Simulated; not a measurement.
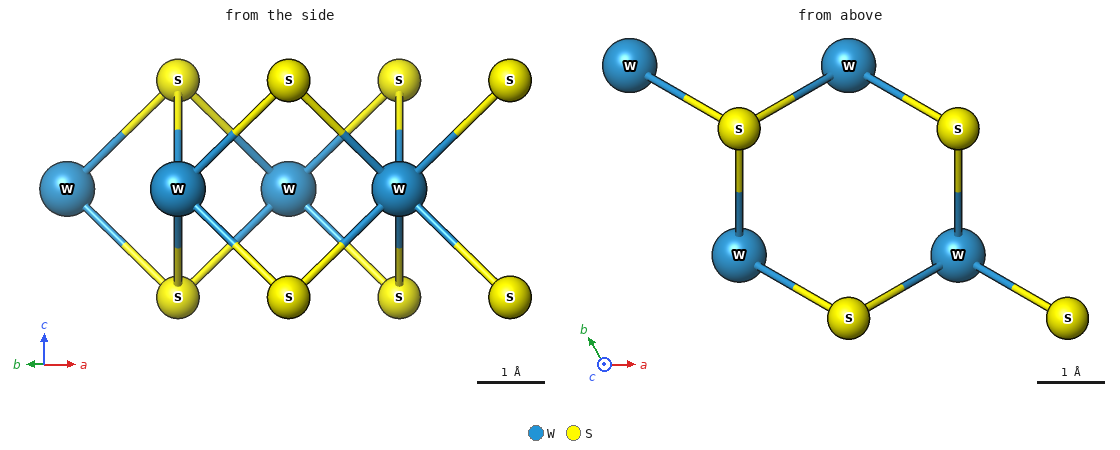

A ball-and-stick picture of a periodic sheet, seen from the side and from above. The surface normal points up in side views; the vacuum is left out. 2×2 cells are drawn in the plane, with atoms at the edges repeated.

The cell holds 1 W, 2 S.

> What is exposed at the top and at the bottom?

The top face ends in S, the bottom face in S. The two faces are alike.

> Read the thickness off the scale bar.

About 3.2 Å from the lowest to the highest atom.

> Name the atomic layers in order from the top face down.

Three planes: S / W / S.

> How is it built?

About every W there are six S in a trigonal prismatic arrangement at about 2.5 Å. S sits among three W in a trigonal pyramidal arrangement at about 2.5 Å. Not all metal-metal contacts are counted. The bonds build WS2 layers parallel to the surface.

It goes back to a structure listed in the Materials Project. The cell was then strained or its atoms displaced on purpose. The program was used for an electronic-structure calculation on it.

At this level of theory the run's own cell isn't at rest (stretched, at -6 GPa and forces up to 1.9 eV/Å), so its distances can differ from those at equilibrium, the more so the softer the solid.

The PBEsol single point behind this (3 atoms in its input) took 4.8 s (wall time) on one thread of Intel Xeon 6975P-C (Granite Rapids), with a peak memory of 0.44 GiB. Launch command: `dft run input.yaml --threads 1 --pin off --max-ram 2560MiB --backend cpu --events-out ev --progress --plain --runs-dir out`. The host was shared, so the time is rough. The program was a development build.
